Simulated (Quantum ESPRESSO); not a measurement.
**Wannier-interpolated electron–phonon scattering in Pd (Fm-3m)**

Wanted: λ, Tc and ρ(T) of Pd (Fm-3m) from Quantum ESPRESSO and EPW.

Calculated with Quantum ESPRESSO 7.5; DFT LDA, scalar-relativistic, plane waves, PseudoDojo 0.4.1 norm-conserving pseudopotentials.

Experimental background.

“Nearly itinerant ferromagnetism in CaNi2 and CaNi3” (2012, arxiv:1204.6355) quotes from earlier work for Pd (bulk crystal): Sommerfeld coefficient γ (elemental Pd, earlier literature) 9.45 mJ/(mol K²).

In doubt: a PseudoDojo file used here is known to give poor structures and forces, which bears on pressures, cells, forces and phonons.

### Step 1. The structure

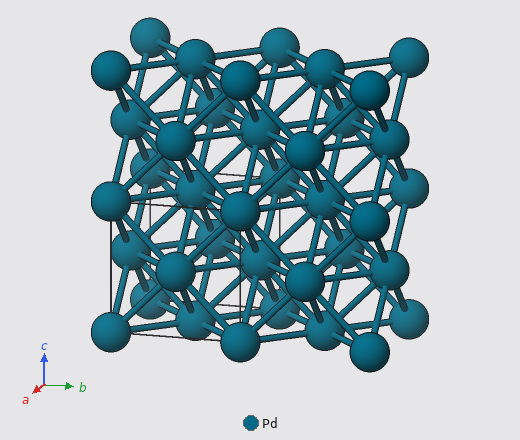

The cell as given, slightly off an axis (palladium blue). 1×2×2 cells are drawn. This picture shows the conventional cell, with its axes. Some periodic images of atoms are drawn too.

### Step 2. Relaxation

The cell is relaxed under the functional used for all that follows.

relax.in

```
&control
   calculation = 'vc-relax'
   prefix = 'x'
   outdir = './tmp'
   pseudo_dir = './pseudo'
   tprnfor = .true.
   tstress = .true.
   etot_conv_thr = 1.0d-05
   forc_conv_thr = 4.0d-04
/
&system
   ibrav = 0
   nat = 1
   ntyp = 1
   ecutwfc = 82.0
   occupations = 'smearing'
   smearing = 'mv'
   degauss = 0.02
/
&electrons
   conv_thr = 1.0d-11
/
&ions
/
&cell
   press_conv_thr = 0.4
/
ATOMIC_SPECIES
 Pd    106.4200  Pd.upf
CELL_PARAMETERS angstrom
     0.000000000    1.946500000    1.946500000
     1.946500000    0.000000000    1.946500000
     1.946500000    1.946500000    0.000000000
ATOMIC_POSITIONS crystal
 Pd     0.000000000   0.000000000   0.000000000
K_POINTS automatic
 12 12 12 0 0 0
```

Command:

```sh
OMP_NUM_THREADS=1 mpirun -n 16 pw.x -nk 16 -in relax.in > relax.out
```

The program printed:

```text
Program PWSCF v.7.5

     This program is part of the open-source Quantum ESPRESSO suite
     for quantum simulation of materials; please cite
         "P. Giannozzi et al., J. Phys.:Condens. Matter 21 395502 (2009);
         "P. Giannozzi et al., J. Phys.:Condens. Matter 29 465901 (2017);
         "P. Giannozzi et al., J. Chem. Phys. 152 154105 (2020);
     in publications or presentations arising from this work. More details at

     Message from routine setup:
     using ibrav=0 with symmetry is DISCOURAGED, use correct ibrav instead

     G-vector sticks info
     --------------------
     sticks:   dense  smooth     PW     G-vecs:    dense   smooth      PW
     Sum         595     595    199                 9841     9841    1807

     Using Slab Decomposition

     bravais-lattice index     =            0
     lattice parameter (alat)  =       5.2020  a.u.
     unit-cell volume          =      99.5382 (a.u.)^3
     number of atoms/cell      =            1
     number of atomic types    =            1
     number of electrons       =        18.00
     number of Kohn-Sham states=           13
     kinetic-energy cutoff     =      82.0000  Ry
     charge density cutoff     =     328.0000  Ry
     scf convergence threshold =      1.0E-11
     mixing beta               =       0.7000
     number of iterations used =            8  plain     mixing
     energy convergence thresh.=      1.0E-05
     force convergence thresh. =      4.0E-04
     press convergence thresh. =      4.0E-01
     Exchange-correlation= SLA  PW   NOGX NOGC
                           (   1   4   0   0   0   0   0)
     nstep                     =           50

     celldm(1)=   5.201975  celldm(2)=   0.000000  celldm(3)=   0.000000
     celldm(4)=   0.000000  celldm(5)=   0.000000  celldm(6)=   0.000000

     crystal axes: (cart. coord. in units of alat)
               a(1) = (   0.000000   0.707107   0.707107 )
               a(2) = (   0.707107   0.000000   0.707107 )
               a(3) = (   0.707107   0.707107   0.000000 )
[...]
number of Kohn-Sham states=           13
     number of k points=    72  Marzari-Vanderbilt smearing, width (Ry)=  0.0200
     estimated scf accuracy    <       0.28111028 Ry
     estimated scf accuracy    <       0.25502879 Ry
     estimated scf accuracy    <       0.00065369 Ry
     estimated scf accuracy    <       0.00002792 Ry
     estimated scf accuracy    <       0.00000093 Ry
     estimated scf accuracy    <       0.00000017 Ry
     estimated scf accuracy    <          8.9E-10 Ry
     estimated scf accuracy    <          8.2E-11 Ry
     the Fermi energy is    20.6925 ev
!    total energy              =    -269.92643294 Ry
     estimated scf accuracy    <          6.0E-14 Ry
     convergence has been achieved in  10 iterations
          total   stress  (Ry/bohr**3)                   (kbar)     P=       -0.26
   JOB DONE.
```

Wall time 6.4 s (16 MPI ranks of Arm Neoverse V1, shared host); 1.7 min of CPU time.

Numbers from this step:

```
free energy     : -3672.5362 eV
pressure        : -0.02600 GPa
volume per atom : 14.10 Å³/atom
```

The volume ends at 14.10 Å³ an atom, -4.4 % from the start.

### Step 3. Ground state

Linear response needs a tightly converged ground state.

scf.in

```
&control
   calculation = 'scf'
   prefix = 'x'
   outdir = './tmp'
   pseudo_dir = './pseudo'
   tprnfor = .true.
   tstress = .true.
/
&system
   ibrav = 0
   nat = 1
   ntyp = 1
   ecutwfc = 82.0
   occupations = 'smearing'
   smearing = 'mv'
   degauss = 0.02
/
&electrons
   conv_thr = 1.0d-12
/
ATOMIC_SPECIES
 Pd    106.4200  Pd.upf
CELL_PARAMETERS angstrom
     0.000000000    1.917322100    1.917322100
     1.917322100    0.000000000    1.917322100
     1.917322100    1.917322100    0.000000000
ATOMIC_POSITIONS crystal
 Pd     0.000000000   0.000000000   0.000000000
K_POINTS automatic
 12 12 12 0 0 0
```

Command:

```sh
OMP_NUM_THREADS=1 mpirun -n 16 pw.x -nk 16 -in scf.in > scf.out
```

The program printed:

```text
[banner, memory and clock lines left out]
[...]
number of Kohn-Sham states=           13
     number of k points=    72  Marzari-Vanderbilt smearing, width (Ry)=  0.0200
     estimated scf accuracy    <       0.26250595 Ry
     estimated scf accuracy    <       0.21335061 Ry
     estimated scf accuracy    <       0.00063717 Ry
     estimated scf accuracy    <       0.00002440 Ry
     estimated scf accuracy    <       0.00000046 Ry
     estimated scf accuracy    <       0.00000012 Ry
     estimated scf accuracy    <          2.8E-10 Ry
     estimated scf accuracy    <          4.7E-11 Ry
     estimated scf accuracy    <          4.1E-12 Ry
     the Fermi energy is    20.6925 ev
!    total energy              =    -269.92643294 Ry
     estimated scf accuracy    <          2.0E-14 Ry
     convergence has been achieved in  10 iterations
          total   stress  (Ry/bohr**3)                   (kbar)     P=       -0.25
```

Elapsed: 2 s, on 16 MPI ranks; 31 s of CPU time.

Numbers from this step:

| Property | Result |
| --- | --- |
| Fermi energy | 20.69 eV |
| pressure | -0.02500 GPa |

The Fermi level lies at 20.69 eV and the pressure is -0.025 GPa.

### Step 4. Phonons on the coarse mesh

ph.x gives the dynamical matrices and the changes of the potential on a coarse q mesh, which EPW interpolates.

ph.in

```
phonons
&inputph
   prefix = 'x'
   outdir = './tmp'
   tr2_ph = 1.0d-14
   fildyn = 'x.dyn'
   fildvscf = 'dvscf'
   ldisp = .true.
   nq1 = 6
   nq2 = 6
   nq3 = 6
   alpha_mix(1) = 0.5
   amass(1) = 106.42
/
```

Command:

```sh
OMP_NUM_THREADS=1 mpirun -n 16 ph.x -nk 16 -in ph.in > ph.out
```

The program printed:

```text
[banner, memory and clock lines left out]
Program PHONON v.7.5

     ./tmp/x.save/

     IMPORTANT: XC functional enforced from input :
     Exchange-correlation= PW
                           (   1   4   0   0   0   0   0)
     Any further DFT definition will be discarded
     Please, verify this is what you really want

     G-vector sticks info

     Reading collected, re-writing distributed wavefunctions in ./tmp/

     Dynamical matrices for ( 6, 6, 6)  uniform grid of q-points
     (  16 q-points):
       N         xq(1)         xq(2)         xq(3)
       1   0.000000000   0.000000000   0.000000000
       2   0.117851130   0.117851130  -0.117851130
       3   0.235702260   0.235702260  -0.235702260
       4  -0.353553391  -0.353553391   0.353553391
       5   0.235702260   0.000000000  -0.000000000
       6   0.353553391   0.117851130  -0.117851130
       7  -0.235702260  -0.471404521   0.471404521
       8  -0.117851130  -0.353553391   0.353553391
       9   0.000000000  -0.235702260   0.235702260
      10   0.471404521   0.000000000  -0.000000000
      11  -0.117851130  -0.589255651   0.589255651
      12  -0.000000000  -0.471404521   0.471404521
      13  -0.707106781   0.000000000   0.000000000
      14  -0.235702260  -0.471404521   0.707106781
      15  -0.117851130  -0.353553391   0.589255651
      16  -0.707106781   0.235702260   0.000000000

     Number and degeneracy of irreps per q-point
       N         xq(1)         xq(2)         xq(3)   N irreps
       1   0.000000000   0.000000000   0.000000000       1
        3
       2   0.117851130   0.117851130  -0.117851130       2
        1   2
       3   0.235702260   0.235702260  -0.235702260       2
        1   2
       4  -0.353553391  -0.353553391   0.353553391       2
        1   2
       5   0.235702260   0.000000000  -0.000000000       2
        1   2
       6   0.353553391   0.117851130  -0.117851130       3
     No degeneracy
       7  -0.235702260  -0.471404521   0.471404521       3
     No degeneracy
       8  -0.117851130  -0.353553391   0.353553391       3
     No degeneracy
       9   0.000000000  -0.235702260   0.235702260       3
     No degeneracy
      10   0.471404521   0.000000000  -0.000000000       2
        1   2
      11  -0.117851130  -0.589255651   0.589255651       3
     No degeneracy
      12  -0.000000000  -0.471404521   0.471404521       3
     No degeneracy
      13  -0.707106781   0.000000000   0.000000000       2
        1   2
      14  -0.235702260  -0.471404521   0.707106781       3
     No degeneracy
      15  -0.117851130  -0.353553391   0.589255651       3
     No degeneracy
      16  -0.707106781   0.235702260   0.000000000       3
     No degeneracy

     Saving dvscf to file. Distribute only q points, not irreducible representations.

     Calculation of q =    0.0000000   0.0000000   0.0000000

     phonons

     bravais-lattice index     =            0
     lattice parameter (alat)  =       5.1240  a.u.
     unit-cell volume          =      95.1288 (a.u.)^3
     number of atoms/cell      =            1
     number of atomic types    =            1
     kinetic-energy cut-off    =      82.0000  Ry
     charge density cut-off    =     328.0000  Ry
     convergence threshold     =      1.0E-14
     beta                      =       0.5000
     number of iterations used =            4
     Exchange-correlation= PW
                           (   1   4   0   0   0   0   0)

     celldm(1)=    5.12400  celldm(2)=    0.00000  celldm(3)=    0.00000
     celldm(4)=    0.00000  celldm(5)=    0.00000  celldm(6)=    0.00000

     crystal axes: (cart. coord. in units of alat)
               a(1) = (  0.0000  0.7071  0.7071 )
               a(2) = (  0.7071  0.0000  0.7071 )
               a(3) = (  0.7071  0.7071  0.0000 )

     reciprocal axes: (cart. coord. in units 2 pi/alat)
               b(1) = ( -0.7071  0.7071  0.7071 )
               b(2) = (  0.7071 -0.7071  0.7071 )
               b(3) = (  0.7071  0.7071 -0.7071 )

     Atoms inside the unit cell:

     Cartesian axes

     site n.  atom      mass           positions (alat units)
        1  Pd    106.4200   tau(    1) = (    0.00000    0.00000    0.00000  )

     Computing dynamical matrix for
                    q = (   0.0000000   0.0000000   0.0000000 )

     49 Sym.Ops. (with q -> -q+G )

     G cutoff =  218.1383  (   9577 G-vectors)     FFT grid: ( 30, 30, 30)

     number of k points=    72  Marzari-Vanderbilt smearing, width (Ry)=  0.0200

     PseudoPot. # 1 for Pd read from file:
     ./pseudo/Pd.upf
     Pseudo is Norm-conserving + core correction, Zval = 18.0
     Using radial grid of 1222 points,  6 beta functions with:
                l(1) =   0
                l(2) =   0
                l(3) =   1
                l(4) =   1
                l(5) =   2
                l(6) =   2

     Mode symmetry, O_h (m-3m)  point group:

     Atomic displacements:
     There are    1 irreducible representations

     Representation     1      3 modes -  To be done

     Alpha used in Ewald sum =   2.8000

     Representation #   1 modes #   1   2   3

     Self-consistent Calculation

     Pert. #  1: Fermi energy shift (Ry) =     7.9433E-27    -3.1347E-38
     Pert. #  2: Fermi energy shift (Ry) =    -4.1736E-27    -6.2693E-38
     Pert. #  3: Fermi energy shift (Ry) =    -8.0779E-28    -1.4106E-37

      thresh= 1.000E-02 alpha_mix =  0.500 |ddv_scf|^2 =  1.766E-05

     Pert. #  1: Fermi energy shift (Ry) =     2.1541E-27    -4.5306E-39
     Pert. #  2: Fermi energy shift (Ry) =     2.5849E-26     1.2245E-39
     Pert. #  3: Fermi energy shift (Ry) =    -1.7233E-26    -6.8571E-39

      thresh= 4.202E-04 alpha_mix =  0.500 |ddv_scf|^2 =  5.100E-07

     Pert. #  1: Fermi energy shift (Ry) =    -1.4136E-27     3.6734E-40
     Pert. #  2: Fermi energy shift (Ry) =    -1.2117E-27    -2.2576E-40
     Pert. #  3: Fermi energy shift (Ry) =     7.4048E-28    -2.1428E-40

      thresh= 7.142E-05 alpha_mix =  0.500 |ddv_scf|^2 =  6.446E-09

     Pert. #  1: Fermi energy shift (Ry) =     1.6829E-28     2.1046E-41
     Pert. #  2: Fermi energy shift (Ry) =     2.9619E-27     9.5662E-41
     Pert. #  3: Fermi energy shift (Ry) =    -8.0779E-28    -4.5918E-41

      thresh= 8.029E-06 alpha_mix =  0.500 |ddv_scf|^2 =  1.314E-10

     Pert. #  1: Fermi energy shift (Ry) =     1.0097E-28     4.7831E-42
     Pert. #  2: Fermi energy shift (Ry) =    -2.8273E-27    -9.5662E-42
     Pert. #  3: Fermi energy shift (Ry) =    -1.6829E-27     9.5662E-43

      thresh= 1.146E-06 alpha_mix =  0.500 |ddv_scf|^2 =  9.336E-13

     Pert. #  1: Fermi energy shift (Ry) =    -1.1780E-27     2.3542E-43
[...]
Convergence has been achieved

     Representation #   3 mode #   3

     Self-consistent Calculation

[...]
End of self-consistent calculation

     Convergence has been achieved

     Number of q in the star =   24
     List of q in the star:
[...]
Diagonalizing the dynamical matrix

     q = (   -0.117851130  -0.353553391   0.589255651 )

 **************************************************************************
     freq (    1) =       4.199493 [THz] =     140.080004 [cm-1]
     freq (    2) =       5.534648 [THz] =     184.615996 [cm-1]
     freq (    3) =       6.595327 [THz] =     219.996422 [cm-1]
 **************************************************************************

     Mode symmetry, C_2  (2)    point group:

     freq (   1-   1) =        140.1  [cm-1]   --> B
     freq (   2-   2) =        184.6  [cm-1]   --> A
     freq (   3-   3) =        220.0  [cm-1]   --> B

     Calculation of q =   -0.7071068   0.2357023   0.0000000

     G-vector sticks info

     Title:
     phonons

     bravais-lattice index     =            0
     lattice parameter (alat)  =       5.1240  a.u.
     unit-cell volume          =      95.1288 (a.u.)^3
     number of atoms/cell      =            1
     number of atomic types    =            1
     number of electrons       =        18.00
     number of Kohn-Sham states=           13
     kinetic-energy cutoff     =      82.0000  Ry
     charge density cutoff     =     328.0000  Ry
     Exchange-correlation= PW
                           (   1   4   0   0   0   0   0)

     celldm(1)=   5.123998  celldm(2)=   0.000000  celldm(3)=   0.000000
     celldm(4)=   0.000000  celldm(5)=   0.000000  celldm(6)=   0.000000

     crystal axes: (cart. coord. in units of alat)
               a(1) = (   0.000000   0.707107   0.707107 )
               a(2) = (   0.707107   0.000000   0.707107 )
               a(3) = (   0.707107   0.707107   0.000000 )

     reciprocal axes: (cart. coord. in units 2 pi/alat)
               b(1) = ( -0.707107  0.707107  0.707107 )
               b(2) = (  0.707107 -0.707107  0.707107 )
               b(3) = (  0.707107  0.707107 -0.707107 )

     PseudoPot. # 1 for Pd read from file:
     ./pseudo/Pd.upf
     Pseudo is Norm-conserving + core correction, Zval = 18.0
     Using radial grid of 1222 points,  6 beta functions with:
                l(1) =   0
                l(2) =   0
                l(3) =   1
                l(4) =   1
                l(5) =   2
                l(6) =   2

     atomic species   valence    mass     pseudopotential
     Pd               18.00   106.42000     Pd( 1.00)

     48 Sym. Ops., with inversion, found

   Cartesian axes

     site n.     atom                  positions (alat units)
         1        Pd     tau(   1) = (   0.0000000   0.0000000   0.0000000  )

     number of k points=  1020  Marzari-Vanderbilt smearing, width (Ry)=  0.0200

     Number of k-points >= 100: set verbosity='high' to print them.

     Dense  grid:     9577 G-vectors     FFT dimensions: (  30,  30,  30)

     The potential is recalculated from file :
     ./tmp/_ph0/x.q_16/x.save/charge-density

     Starting wfcs are    9 atomic +    4 random wfcs

     Band Structure Calculation
     Davidson diagonalization with overlap

     ethr =  5.56E-11,  avg # of iterations = 14.2

     End of band structure calculation

     Number of k-points >= 100: set verbosity='high' to print the bands.

     the Fermi energy is    20.6925 ev

     Writing config to output data dir ./tmp/_ph0/x.q_16/x.save/ :
     XML data file

     phonons

     bravais-lattice index     =            0
     lattice parameter (alat)  =       5.1240  a.u.
     unit-cell volume          =      95.1288 (a.u.)^3
     number of atoms/cell      =            1
     number of atomic types    =            1
     kinetic-energy cut-off    =      82.0000  Ry
     charge density cut-off    =     328.0000  Ry
     convergence threshold     =      1.0E-14
     beta                      =       0.5000
     number of iterations used =            4
     Exchange-correlation= PW
                           (   1   4   0   0   0   0   0)

     celldm(1)=    5.12400  celldm(2)=    0.00000  celldm(3)=    0.00000
     celldm(4)=    0.00000  celldm(5)=    0.00000  celldm(6)=    0.00000

     crystal axes: (cart. coord. in units of alat)
               a(1) = (  0.0000  0.7071  0.7071 )
               a(2) = (  0.7071  0.0000  0.7071 )
               a(3) = (  0.7071  0.7071  0.0000 )

     reciprocal axes: (cart. coord. in units 2 pi/alat)
               b(1) = ( -0.7071  0.7071  0.7071 )
               b(2) = (  0.7071 -0.7071  0.7071 )
               b(3) = (  0.7071  0.7071 -0.7071 )

     Atoms inside the unit cell:

     Cartesian axes

     site n.  atom      mass           positions (alat units)
        1  Pd    106.4200   tau(    1) = (    0.00000    0.00000    0.00000  )

     Computing dynamical matrix for
                    q = (  -0.7071068   0.2357023   0.0000000 )

      4 Sym.Ops. (no q -> -q+G )

     G cutoff =  218.1383  (   9577 G-vectors)     FFT grid: ( 30, 30, 30)

     number of k points=  1020  Marzari-Vanderbilt smearing, width (Ry)=  0.0200

     PseudoPot. # 1 for Pd read from file:
     ./pseudo/Pd.upf
     Pseudo is Norm-conserving + core correction, Zval = 18.0
     Using radial grid of 1222 points,  6 beta functions with:
                l(1) =   0
                l(2) =   0
                l(3) =   1
                l(4) =   1
                l(5) =   2
                l(6) =   2

     Mode symmetry, C_2v (mm2)  point group:

     Atomic displacements:
     There are    3 irreducible representations

     Representation     1      1 modes -  To be done

     Representation     2      1 modes -  To be done

     Representation     3      1 modes -  To be done

     Alpha used in Ewald sum =   2.8000

     Representation #   1 mode #   1

     Self-consistent Calculation

[...]
End of self-consistent calculation

     Convergence has been achieved

     Representation #   2 mode #   2

     Self-consistent Calculation

[...]
End of self-consistent calculation

     Convergence has been achieved

     Representation #   3 mode #   3

     Self-consistent Calculation

      thresh= 1.000E-02 alpha_mix =  0.500 |ddv_scf|^2 =  6.219E-04

      thresh= 2.494E-03 alpha_mix =  0.500 |ddv_scf|^2 =  8.561E-06

      thresh= 2.926E-04 alpha_mix =  0.500 |ddv_scf|^2 =  2.624E-07

      thresh= 5.122E-05 alpha_mix =  0.500 |ddv_scf|^2 =  1.376E-08

      thresh= 1.173E-05 alpha_mix =  0.500 |ddv_scf|^2 =  9.806E-11

      thresh= 9.903E-07 alpha_mix =  0.500 |ddv_scf|^2 =  1.316E-12

      thresh= 1.147E-07 alpha_mix =  0.500 |ddv_scf|^2 =  1.466E-13

      thresh= 3.829E-08 alpha_mix =  0.500 |ddv_scf|^2 =  3.466E-15

     End of self-consistent calculation

     Convergence has been achieved

     Number of q in the star =   12
     List of q in the star:
[...]
5  -0.000000000  -0.235702260  -0.707106781
          6   0.235702260  -0.000000000  -0.707106781
          7  -0.235702260   0.000000000   0.707106781
          8   0.000000000  -0.707106781  -0.235702260
          9   0.000000000  -0.707106781   0.235702260
         10   0.235702260   0.707106781  -0.000000000
         11  -0.235702260   0.707106781   0.000000000
         12   0.000000000   0.235702260   0.707106781

     Diagonalizing the dynamical matrix

     q = (   -0.707106781   0.235702260   0.000000000 )

 **************************************************************************
     freq (    1) =       4.769316 [THz] =     159.087264 [cm-1]
     freq (    2) =       5.569807 [THz] =     185.788772 [cm-1]
     freq (    3) =       6.702125 [THz] =     223.558823 [cm-1]
 **************************************************************************

     Mode symmetry, C_2v (mm2)  point group:

     freq (   1-   1) =        159.1  [cm-1]   --> A_1  D_1  S_1
     freq (   2-   2) =        185.8  [cm-1]   --> B_2  D_4  S_4
     freq (   3-   3) =        223.6  [cm-1]   --> B_1  D_3  S_3
```

Elapsed: 19 min, on 16 MPI ranks.

Numbers from this step:

```yaml
lowest_frequency_off_the_zone_centre: 48.20 cm⁻¹
largest_magnitude_of_the_acoustic_modes_at_the_zone_centre_before_the_sum_rule: 0.9981 cm⁻¹
```

[end of part 1 of 3]

[The logs of pw.x and epw.x are selected lines.]

[Logs are printed without paths, hosts, clocks, repeated set-up lines and the standing remarks that a program may print on its own settings, such as how far it seeks lower states.]

[Hosts, paths, dates, database ids (printed as entryN), source tags and the programs' standing remarks are cut or masked in the printed files.]
